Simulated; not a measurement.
# Which axis? Three views of SnS₂

Berndtite-2T (SnS₂), trigonal, space group P3̄m1 (No. 164), a = 3.662 Å and c = 6.830 Å. Cell and atoms were relaxed with HSE06.

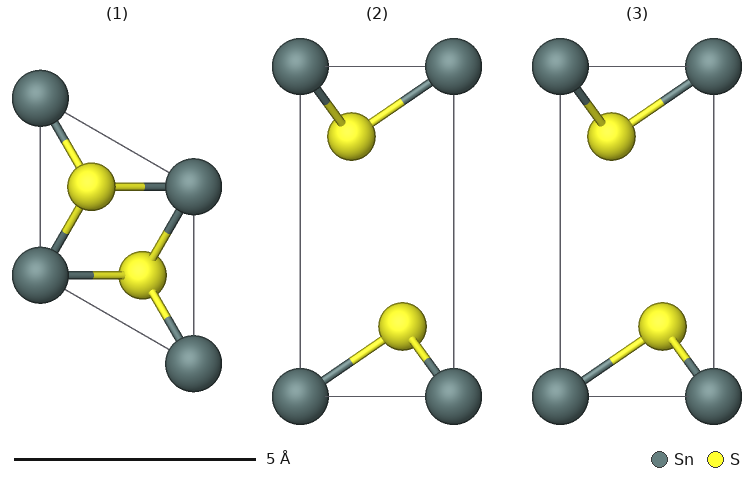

**Which panel looks down c?** Panel (1). Down c the outline of a hexagonal cell is a rhombus with angles of 60° and 120°, 3.66 Å on a side. The other two show rectangles of 3.17 by 6.83 Å, since a and b make an angle of 120° and so one of them is seen foreshortened.

Atoms that lie behind one another merge in such a view: the 10 balls drawn show at 6 places down a, 6 places down b and 6 places down c.

Cost of the run (cell relaxation, HSE06, SnS2, 3 atoms, k-mesh 6×6×4, cutoff 420 eV): 5 min of wall time on 8 threads of Arm Neoverse N1, shared host.
